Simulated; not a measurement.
## Ti3O: single-point calculation (part 1 of 2)

System: Ti3O (P312, 24 atoms in the cell).
Method: DFT r2SCAN, scalar-relativistic, plane waves, PAW, spin-polarised.

The structure derives from a Materials Project entry. Figures and captions count atoms from 1; the log counts them from 0 in places.

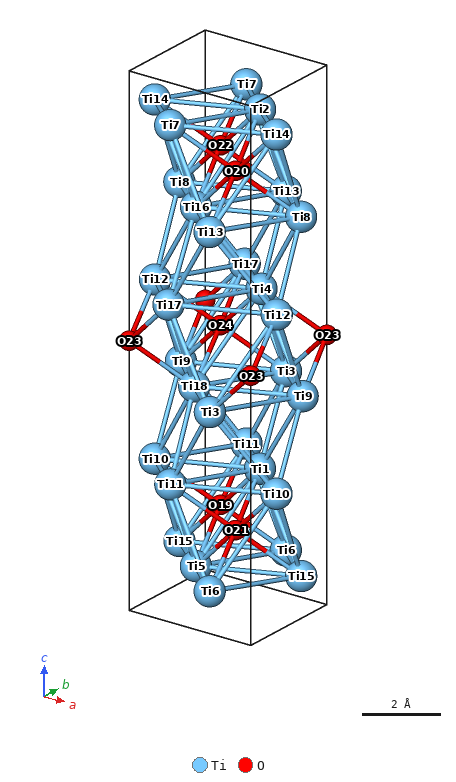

The input geometry (ball-and-stick view of the cell of the calculation, seen slightly off an axis; atoms are numbered from 1 in the order of the input). An atom can appear more than once, as a periodic image.

The input:
```yaml
crystal:
  lattice:
    - [5.1353410209, 0.0, 0.0]
    - [-2.5676705105, 4.4473357812, 0.0]
    - [0.0, 0.0, 14.23533773]
  atoms:
    - { symbol: Ti, position: [0.66173259, 0.66127176, 0.25553414], spin: 1.0 }
    - { symbol: Ti, position: [0.66220765, 0.66213145, 0.92153973], spin: 1.0 }
    - { symbol: Ti, position: [0.66720047, 0.99473857, 0.41146647], spin: 1.0 }
    - { symbol: Ti, position: [0.66720047, 0.67246191, 0.58853353], spin: 1.0 }
    - { symbol: Ti, position: [0.33786855, 0.33779235, 0.07846027], spin: 1.0 }
    - { symbol: Ti, position: [0.66220765, 7.621e-05, 0.07846027], spin: 1.0 }
    - { symbol: Ti, position: [0.33786855, 7.621e-05, 0.92153973], spin: 1.0 }
    - { symbol: Ti, position: [0.99953916, 0.66127176, 0.74446586], spin: 1.0 }
    - { symbol: Ti, position: [0.00526143, 0.67246191, 0.41146647], spin: 1.0 }
    - { symbol: Ti, position: [0.99953916, 0.33826741, 0.25553414], spin: 1.0 }
    - { symbol: Ti, position: [0.33872824, 0.00046084, 0.25553414], spin: 1.0 }
    - { symbol: Ti, position: [0.00526143, 0.33279953, 0.58853353], spin: 1.0 }
    - { symbol: Ti, position: [0.66173259, 0.00046084, 0.74446586], spin: 1.0 }
    - { symbol: Ti, position: [0.99992379, 0.33779235, 0.92153973], spin: 1.0 }
    - { symbol: Ti, position: [0.99992379, 0.66213145, 0.07846027], spin: 1.0 }
    - { symbol: Ti, position: [0.33872824, 0.33826741, 0.74446586], spin: 1.0 }
    - { symbol: Ti, position: [0.32753809, 0.99473857, 0.58853353], spin: 1.0 }
    - { symbol: Ti, position: [0.32753809, 0.33279953, 0.41146647], spin: 1.0 }
    - { symbol: O, position: [0.33333333, 0.66666667, 0.1667908] }
    - { symbol: O, position: [0.66666667, 0.33333333, 0.83305533] }
    - { symbol: O, position: [0.66666667, 0.33333333, 0.16694467] }
    - { symbol: O, position: [0.33333333, 0.66666667, 0.8332092] }
    - { symbol: O, position: [0.0, 0.0, 0.5] }
    - { symbol: O, position: [0.33333333, 0.66666667, 0.5] }
basis:
  ecutwfc: 500
kpoints:
  mp_grid: { grid: [6, 6, 2] }
hamiltonian:
  xc: r2scan
scf:
  occupations: { method: gaussian, width: 0.1 }
  lower_state_search: "off"
output:
  forces: true
  stress: true
  eigenvalues: true
  populations: true
magnetization:
  spin_polarized: true
```

Run on 4 threads of Intel Xeon @ 2.90GHz (Ice Lake), 192 GiB of memory available, shared host.

Launched with:
```bash
dft run input.yaml --threads 4 --pin off --max-ram 10240MiB --backend cpu --events-out ev --progress --plain --runs-dir out
```

Log:
```
Engine: dft, x86_64-unknown-linux-gnu
Pseudopotentials: kind: paw
Pseudopotential: Ti, paw, valence charge 12, recommended cutoff 500 eV (meta_gga), Ti.paw
Pseudopotential: O, paw, valence charge 6, recommended cutoff 500 eV (meta_gga), O.paw
Functional definition: r2SCAN
  parameter k0 = 0.174
  parameter k1 = 0.065
  parameter a1 = 4.9479
  exchange = r2scan_x(k0 = k0, k1 = k1, a1 = a1)
  correlation = r2scan_c
Crystal: 24 atoms, lattice volume = 325.115 Å³
Basis set: ecut = 500 eV, 8283 PW (Γ), exchange–correlation on 160×160×432 points (64 copies of the dense FFT grid, shifted against one another)
Bands: 162, of which v1, the nominal top of the filled ones, is band 126 counted from 1 (125 counted from 0)
Symmetry: 6 space group operations
Space group: P312 (ITA 149), of the structure as read, at distance tolerance 6.9e-5 Å
Magnetic group: BNS 149.21 (UNI 1251), of the structure as read, at distance tolerance 6.9e-5 Å
k-points: 14 of 72 (time reversal used)
Non-local potential: Ti, projectors of the file, l = 0: 3, l = 1: 2, l = 2: 3, l = 3: 1
Non-local potential: O, projectors of the file, l = 0: 2, l = 1: 2, l = 2: 1
PAW form: soft (Blöchl's): semilocal exchange-correlation on the pseudo side does not see the compensation charge
PAW frozen core: Ti, regenerated for the run's functional (the file was generated under x = pbe(κ = 0.804, μ = 0.2195149727645171), c = pbe(β = 0.06672455060314922))
PAW frozen core: O, regenerated for the run's functional (the file was generated under x = pbe(κ = 0.804, μ = 0.2195149727645171), c = pbe(β = 0.06672455060314922))
PAW one-centre angular grid: Ti, 590 points (default); XC on 160 Gauss nodes
PAW one-centre angular grid: O, 302 points (default); XC on 160 Gauss nodes
Initial density: superposition of atomic densities (chi_scale 0.1, normalization cell, long waves kept (reshape's long-wave potential 0.09 eV rms))
Starting moments: Σ|m| = 18 μB on 18 of 24 sites
Initial wavefunctions: pseudopotential atomic-orbital guess
Functional: x = r2scan, c = r2scan; τ floored in thin density (d = 2e-4 eV/Å³)
SCF iter   1: F=-48427.110406 eV  HF=-48529.992581 eV  |F-HF|=1.03e2  |Δ(HF+E_count)|=         —  Δρ=9.08e-2 (↑9.08e-2 ↓8.13e-2)  dr2=1.20e2  dr2_τ=7.17e-1  dr2_m=7.38e0  M=4.569 μB ∫|m|=5.735 μB  β_m=0.30  ethr=3.10e-3  ⟨swp⟩=5.4  Hψ=18149  notcnv=0
preconditioner: auto → Kerker (q_TF=auto, 2.615 Å⁻¹)  [metal: Δε(μ)=0.001 eV  Ē_g=6.315 eV  σ=0.100 eV  W_gap=0.01  n_scr=94 (ndim 8)  ℏωp=21.4 eV  f_vac=0.000  D(μ)=14.38/eV (n_scr^D=126)]
spin=Collinear: Kerker preconditioning applied to the charge; magnetization (m = ρ↑ − ρ↓) channel mixes plain (no charge-response kernel on spin).
SCF iter   2: F=-48487.433114 eV  HF=-48516.452925 eV  |F-HF|=2.90e1  |Δ(HF+E_count)|=    1.35e1  Δρ=5.48e-2 (↑5.48e-2 ↓4.27e-2)  dr2=3.98e1  dr2_τ=2.73e-1  dr2_m=4.34e0  M=3.718 μB ∫|m|=4.658 μB  β_m=0.30  ethr=3.10e-3  ⟨swp⟩=2.8  Hψ=7840  notcnv=0  defer=639  κ⁻¹=1.0e0(r=1)
SCF iter   3: F=-48504.513613 eV  HF=-48512.707758 eV  |F-HF|=8.19e0  |Δ(HF+E_count)|=    3.75e0  Δρ=3.71e-2 (↑3.71e-2 ↓3.11e-2)  dr2=1.38e1  dr2_τ=1.24e-1  dr2_m=2.49e0  M=3.175 μB ∫|m|=3.900 μB  β_m=0.30  ethr=3.10e-3  ⟨swp⟩=2.2  Hψ=7177  notcnv=0  defer=643  κ⁻¹=2.3e-2(r=2)
SCF iter   4: F=-48510.702589 eV  HF=-48510.522122 eV  |F-HF|=1.80e-1  |Δ(HF+E_count)|=    2.19e0  Δρ=2.87e-2 (↑1.94e-2 ↓2.87e-2)  dr2=1.19e0  dr2_τ=6.53e-2  dr2_m=1.37e0  M=2.877 μB ∫|m|=3.419 μB  β_m=0.30  ethr=3.10e-3  ⟨swp⟩=3.3  Hψ=8078  notcnv=0  defer=659  κ⁻¹=1.4e-3(r=3)
SCF iter   5: F=-48510.942303 eV  HF=-48510.894772 eV  |F-HF|=4.75e-2  |Δ(HF+E_count)|=   3.73e-1  Δρ=1.81e-2 (↑1.70e-2 ↓1.81e-2)  dr2=4.66e-1  dr2_τ=2.56e-2  dr2_m=8.72e-1  M=2.283 μB ∫|m|=2.793 μB  β_m=0.30  ethr=4.71e-4  ⟨swp⟩=2.5  Hψ=8457  notcnv=0  defer=659  κ⁻¹=1.3e-4(r=4)
SCF iter   6: F=-48511.243430 eV  HF=-48511.015599 eV  |F-HF|=2.28e-1  |Δ(HF+E_count)|=   1.21e-1  Δρ=1.39e-2 (↑1.32e-2 ↓1.39e-2)  dr2=5.41e-2  dr2_τ=1.01e-2  dr2_m=5.33e-1  M=1.911 μB ∫|m|=2.353 μB  β_m=0.30  ethr=1.85e-4  ⟨swp⟩=2.0  Hψ=5485  notcnv=0  defer=659  κ⁻¹=1.2e-4(r=5)
SCF iter   7: F=-48511.297240 eV  HF=-48511.155628 eV  |F-HF|=1.42e-1  |Δ(HF+E_count)|=   1.40e-1  Δρ=1.09e-2 (↑1.09e-2 ↓1.02e-2)  dr2=1.16e-2  dr2_τ=5.64e-3  dr2_m=3.28e-1  M=1.613 μB ∫|m|=2.000 μB  β_m=0.30  ethr=2.15e-5  ⟨swp⟩=2.0  Hψ=6279  notcnv=0  defer=660  κ⁻¹=2.3e-5(r=6)
SCF iter   8: F=-48511.320796 eV  HF=-48511.233462 eV  |F-HF|=8.73e-2  |Δ(HF+E_count)|=   7.78e-2  Δρ=8.24e-3 (↑8.24e-3 ↓8.19e-3)  dr2=1.09e-3  dr2_τ=3.13e-3  dr2_m=2.01e-1  M=1.379 μB ∫|m|=1.723 μB  β_m=0.49  ethr=4.61e-6  ⟨swp⟩=2.1  Hψ=6938  notcnv=0  defer=659
Mixer restart at iter 8: flushing history
spin-set hold released at iteration 8 (site moments contracting): the magnetisation degrees of freedom join the quasi-Newton model from the next iteration; the mixer history was flushed
SCF iter   9: F=-48511.337864 eV  HF=-48511.294476 eV  |F-HF|=4.34e-2  |Δ(HF+E_count)|=   6.10e-2  Δρ=5.14e-3 (↑5.14e-3 ↓5.06e-3)  dr2=1.54e-3  dr2_τ=1.32e-3  dr2_m=7.72e-2  M=1.124 μB ∫|m|=1.416 μB  β_m=1.20  ethr=4.34e-7  ⟨swp⟩=2.0  Hψ=7559  notcnv=0  defer=659  κ⁻¹=1.0e0(r=1)
SCF iter  10: F=-48511.360833 eV  HF=-48511.340522 eV  |F-HF|=2.03e-2  |Δ(HF+E_count)|=   4.60e-2  Δρ=6.26e-4 (↑6.26e-4 ↓5.80e-4)  dr2=2.10e-3  dr2_τ=7.10e-5  dr2_m=9.57e-4  M=0.545 μB ∫|m|=0.696 μB  β_m=1.20  ethr=4.34e-7  ⟨swp⟩=3.0  Hψ=8897  notcnv=0  defer=659  κ⁻¹=3.7e-3(r=2)
SCF iter  11: F=-48511.366781 eV  HF=-48511.358814 eV  |F-HF|=7.97e-3  |Δ(HF+E_count)|=   1.83e-2  Δρ=2.70e-4 (↑2.70e-4 ↓2.13e-4)  dr2=7.91e-4  dr2_τ=8.32e-6  dr2_m=1.25e-4  M=0.295 μB ∫|m|=0.374 μB  β_m=1.01  ethr=4.34e-7  ⟨swp⟩=2.8  Hψ=7685  notcnv=0  defer=659  κ⁻¹=2.4e-3(r=3)
SCF iter  12: F=-48511.369203 eV  HF=-48511.368058 eV  |F-HF|=1.15e-3  |Δ(HF+E_count)|=   9.24e-3  Δρ=1.01e-4 (↑1.01e-4 ↓9.20e-5)  dr2=8.52e-5  dr2_τ=1.32e-6  dr2_m=1.39e-5  M=0.076 μB ∫|m|=0.104 μB  β_m=1.20  ethr=3.14e-7  ⟨swp⟩=2.8  Hψ=7710  notcnv=0  defer=659  κ⁻¹=9.0e-4(r=4)
SCF iter  13: F=-48511.369658 eV  HF=-48511.369524 eV  |F-HF|=1.34e-4  |Δ(HF+E_count)|=   1.47e-3  Δρ=4.64e-5 (↑4.64e-5 ↓3.97e-5)  dr2=7.93e-5  dr2_τ=3.19e-7  dr2_m=1.97e-6  M=0.028 μB ∫|m|=0.047 μB  β_m=1.20  ethr=3.38e-8  ⟨swp⟩=2.2  Hψ=7965  notcnv=0  defer=670  κ⁻¹=2.4e-4(r=5)
SCF iter  14: F=-48511.369711 eV  HF=-48511.369497 eV  |F-HF|=2.14e-4  |Δ(HF+E_count)|=   2.71e-5  Δρ=4.89e-5 (↑4.89e-5 ↓3.89e-5)  dr2=8.12e-6  dr2_τ=2.96e-7  dr2_m=3.64e-6  M=-0.038 μB ∫|m|=0.051 μB  β_m=1.20  ethr=3.15e-8  ⟨swp⟩=2.6  Hψ=7666  notcnv=0  defer=670  κ⁻¹=2.0e-5(r=6)
SCF iter  15: F=-48511.369739 eV  HF=-48511.369720 eV  |F-HF|=1.92e-5  |Δ(HF+E_count)|=   2.23e-4  Δρ=1.73e-5 (↑1.73e-5 ↓1.50e-5)  dr2=1.59e-5  dr2_τ=5.15e-8  dr2_m=4.70e-7  M=-0.013 μB ∫|m|=0.018 μB  β_m=1.20  ethr=3.22e-9  ⟨swp⟩=3.0  Hψ=8272  notcnv=0  defer=670  κ⁻¹=5.9e-6(r=7)
SCF iter  16: F=-48511.369751 eV  HF=-48511.369726 eV  |F-HF|=2.43e-5  |Δ(HF+E_count)|=   6.51e-6  Δρ=1.34e-5 (↑1.34e-5 ↓1.26e-5)  dr2=4.07e-6  dr2_τ=2.80e-8  dr2_m=3.96e-7  M=-0.014 μB ∫|m|=0.018 μB  β_m=1.20  ethr=3.22e-9  ⟨swp⟩=2.0  Hψ=4722  notcnv=0  defer=670  κ⁻¹=1.4e-6(r=8)
SCF iter  17: F=-48511.369758 eV  HF=-48511.369752 eV  |F-HF|=6.04e-6  |Δ(HF+E_count)|=   2.56e-5  Δρ=6.42e-6 (↑5.41e-6 ↓6.42e-6)  dr2=5.55e-7  dr2_τ=5.91e-9  dr2_m=7.42e-8  M=-0.006 μB ∫|m|=0.008 μB  β_m=1.20  ethr=1.62e-9  ⟨swp⟩=2.0  Hψ=7441  notcnv=0  defer=670  κ⁻¹=2.5e-7(r=8)
SCF iter  18: F=-48511.369759 eV  HF=-48511.369759 eV  |F-HF|=7.99e-7  |Δ(HF+E_count)|=   6.71e-6  Δρ=2.24e-6 (↑1.93e-6 ↓2.24e-6)  dr2=1.07e-7  dr2_τ=7.96e-10  dr2_m=5.65e-9  M=-0.001 μB ∫|m|=0.002 μB  β_m=1.20  ethr=2.20e-10  ⟨swp⟩=3.0  Hψ=7724  notcnv=0  defer=670  κ⁻¹=4.6e-6(r=8)
SCF iter  19: F=-48511.369760 eV  HF=-48511.369759 eV  |F-HF|=1.97e-7  |Δ(HF+E_count)|=   7.70e-7  Δρ=9.49e-7 (↑9.49e-7 ↓7.77e-7)  dr2=1.98e-8  dr2_τ=1.28e-10  dr2_m=9.56e-10  M=0.000 μB ∫|m|=0.001 μB  β_m=1.18  ethr=3.97e-11  ⟨swp⟩=14.3  Hψ=21415  notcnv=0  κ⁻¹=3.7e-6(r=8)
SCF iter  20: F=-48511.369760 eV  HF=-48511.369760 eV  |F-HF|=3.25e-8  |Δ(HF+E_count)|=   1.97e-7  Δρ=4.55e-7 (↑4.08e-7 ↓4.55e-7)  dr2=1.36e-9  dr2_τ=3.06e-11  dr2_m=2.27e-10  M=0.000 μB ∫|m|=0.000 μB  ethr=7.87e-12  ⟨swp⟩=3.2  Hψ=10189  notcnv=0
WARN: the starting moments were not kept: the SCF closed with an absolute magnetisation of 3.8e-4 μB, where they sum to 18 μB in size (18 sites). That is at most 0.1 of that sum. Measured as dr2_m measures the in/out step, that magnetisation stands 3.8e-9 eV from none, at or under the dr2_threshold of 1.0e-7 eV: it is no larger than a step whose dr2_m would equal this threshold. The system may hold no moment; this SCF shows only that its start led to no more than that. To try another start: raise the starting moments (crystal.atoms[].spin, magnetization.per_species, magnetization.initial_magnetization, or on a non-collinear deck that types none of these the spinor_matrix: blocks that start its atoms; where the total moment is fixed, keep their sum and leave initial_magnetization as it is; typed ones take the place of any that the run laid by itself, positive ones on a crystal's lanthanoids without a Hubbard term where scf.initial_density.shell_occupations: [] is typed) or, if the notice of its spin-set hold's release reads "site moments contracting" or "site moments show no strong build", lengthen the hold (scf.mixing.spin_hold: { on: { confirm: 4 } }). Each may lead to a state that holds a moment. A second SCF, from the converged charge density, with the starting moments and any scf.initial_density.shell_occupations laid on it anew, would have followed, and was not run: the deck does not ask for one (magnetization.retry_lost_moments is false, the default). To let it run, set magnetization.retry_lost_moments: true and run the deck again, where that key's refused combinations let it; where memory then withholds it, that run's warning says so.
SCF 1 converged in 20 iterations: F = -48511.369760 eV  dr2 = 1.36e-9
  greatest PAW one-centre occupation: 1.001 electrons in one spin orbital (limit 2), on the Ti atom at site 15 (counted from 0), in its partial waves of l = 1
```

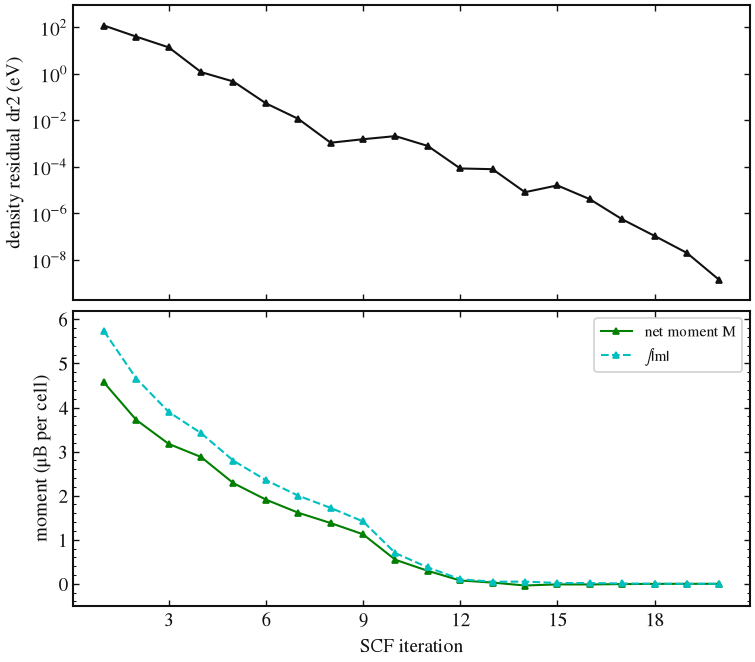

Convergence of the self-consistent field: density residual dr2 and magnetic moment against the SCF iteration. The residual falls almost steadily, with no more than small rises. The net moment goes from 4.6 to 0.0 μB per cell, and ∫|m| falls to zero.

```
this state was not tested for a lower state beside it, because the mixer in use, unlike msr1, does not test its closes by its own steps (another_mixer; see scf.mixing.algorithm and scf.lower_state_search)
SCF converged after 20 iterations
Magnetization: 0.0003 μB (126.0001 up, 125.9999 down)
Absolute magnetization: 0.0004 μB (∫|ρ↑−ρ↓|, with the PAW one-centre terms)
Spin contamination: 0.0000 ħ² per cell (⟨S²⟩ above its minimum at these occupations)
Per-site moments (μB) at R_I (Å): [(1.3498342890642151e-5, 0.8721034309520783), (1.391006325154732e-5, 0.8724438673598961), (1.1960083005236291e-5, 0.8715116169067019), (1.1960083005361028e-5, 0.8715116169067015), (1.3910063251714151e-5, 0.872443867359896), (1.3910063251450895e-5, 0.872443867359896), (1.391006325134204e-5, 0.8724438673598961), (1.3498342890732536e-5, 0.8721034309520783), (1.1960083005357913e-5, 0.8715116169067016), (1.3498342890838865e-5, 0.8721034309520785), (1.3498342890421372e-5, 0.8721034309520783), (1.1960083005508758e-5, 0.8715116169067016), (1.349834289055436e-5, 0.8721034309520781), (1.3910063251729886e-5, 0.8724438673598963), (1.3910063251595495e-5, 0.8724438673598961), (1.3498342890816777e-5, 0.8721034309520781), (1.1960083005150429e-5, 0.8715116169067015), (1.1960083005518751e-5, 0.8715116169067019), (-4.68761309086723e-6, 0.872443867359896), (-4.294344065874822e-6, 0.8721034309520781), (-4.294344065778716e-6, 0.8721034309520783), (-4.687613090830635e-6, 0.8724438673598961), (-5.2923964716021345e-6, 0.8715116169067015), (-5.655863881813237e-6, 0.8728847900269417)]
Free energy (F): -48511.369760 eV
Harris-Foulkes:  -48511.369760 eV  (|F-HF|=3.25e-8)
Internal energy: -48511.301250 eV  (E = F + TS)
E sigma→0 (E₀):  -48511.335505 eV
Entropy (-TS):   -0.068510 eV (-2.855 meV/atom)
Fermi energy:    14.492756 eV
--- Per-component energies (eV) ---
  E_band       = -2840.954980
  E_kinetic    = 5983.316543
  E_local      = -15866.332555  (includes V_loc(G=0)·N_el)
  E_nonlocal   = 408.566220
  E_hartree    = 6464.016675
  E_xc         = -2124.857372
  E_vxc        = -3039.025492  (∫ρ·V_xc dr)
  E_paw        = -19979.193288  (= ΣΔE_a)
  E_vpaw       = -3459.218343  (= ΣTr[D̂ρ^β])
  E_aug_tail   = 0.007564  (compensation charges beyond the density's cutoff)
  E_vtau       = 203.698123  (kinetic-family band-sum trace: ∫τ·v_τ [+ j·A + Jᵃ·Aᵃ] dr)
  E_ewald      = -23392.071163
  E_core_change = -4.753874  (= ΣΔE_core)
  E_smearing   = -0.068510  (= −TS)
  E_closure    = -0.000000  (closes the sum)
  Σ components = -48511.369760   (vs F -48511.369760, Δ=0.00e0)
--- Forces (eV/Å), atoms counted from 1 ---
  atom   1  Ti    -0.04134580    -0.06895996    -0.04825463
  atom   2  Ti    -0.04345613    -0.07096951    -0.05172314
  atom   3  Ti     0.03449904    -0.06666414     0.04738472
  atom   4  Ti    -0.04048332     0.06320911    -0.04738472
  atom   5  Ti     0.03973333     0.07311887     0.05172314
  atom   6  Ti    -0.08318946    -0.00214936     0.05172314
  atom   7  Ti     0.08318946    -0.00214936    -0.05172314
  atom   8  Ti     0.04134580    -0.06895996     0.04825463
  atom   9  Ti     0.04048332     0.06320911     0.04738472
  atom  10  Ti    -0.03904818     0.07028649    -0.04825463
  atom  11  Ti     0.08039397    -0.00132653    -0.04825463
  atom  12  Ti     0.07498236     0.00345503    -0.04738472
  atom  13  Ti    -0.08039397    -0.00132653     0.04825463
  atom  14  Ti    -0.03973333     0.07311887    -0.05172314
  atom  15  Ti     0.04345613    -0.07096951     0.05172314
  atom  16  Ti     0.03904818     0.07028649     0.04825463
  atom  17  Ti    -0.03449904    -0.06666414    -0.04738472
  atom  18  Ti    -0.07498236     0.00345503     0.04738472
  atom  19  O     -0.00000000     0.00000000    -0.00437742
  atom  20  O      0.00000000    -0.00000000     0.00372379
  atom  21  O     -0.00000000     0.00000000    -0.00372379
  atom  22  O      0.00000000     0.00000000     0.00437742
  atom  23  O      0.00000000    -0.00000000     0.00000000
  atom  24  O     -0.00000000    -0.00000000    -0.00000000
  max |Σ_I F_I| component: 2.80e-17 eV/Å
```
